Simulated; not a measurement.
# AgI: Seebeck coefficient of electrons by LDA and PBE

AgI (space group P6₃mc, No. 186), with a = 4.590 Å and c = 7.520 Å. The same cell, computed in Quantum ESPRESSO with LDA and PBE; rigid bands, constant relaxation time.

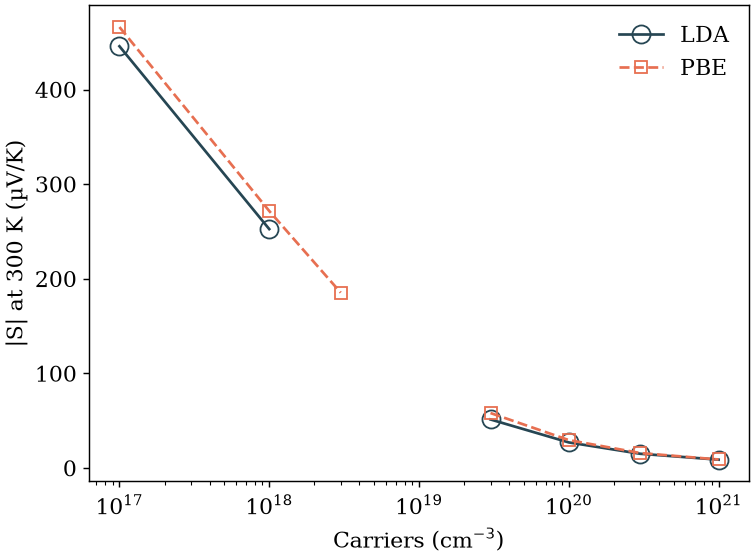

| functional | gap (eV) | |S| at 10²⁰ cm⁻³ (µV/K) |
| --- | --- | --- |
| LDA | 1.09 | 27 |
| PBE | 1.38 | 30 |

At 10²⁰ cm⁻³ |S| of electrons runs from 27 µV/K with LDA to 30 µV/K with PBE, so the shape of the band edge depends on the functional. Points that the mesh of k-points doesn't resolve are missing. The runs have no spin–orbit coupling.

Wall times in the study that this comes from, which may hold more runs than are used here (Quantum ESPRESSO's pw.x, AgI, 4 atoms, cutoff 82 Ry), all on 4 MPI ranks of Intel Xeon 6975P-C (Granite Rapids), shared host:

| run | level | k-mesh | dense mesh | wall time |
| --- | --- | --- | --- | --- |
| SCF | LDA | 9×9×4 | – | 34 s |
| states at fixed density | LDA | 12×12×8 | 12×12×8 | 47 s |
| bands at fixed density | LDA | – | – | 57 s |
| SCF | PBE | 9×9×4 | – | 34 s |
| states at fixed density | PBE | 12×12×8 | 12×12×8 | 47 s |
| bands at fixed density | PBE | – | – | 50 s |

Each time is that of one step. Some steps read the files of earlier runs, which need not all be listed here.

[This study's Quantum ESPRESSO runs used version 7.5.]
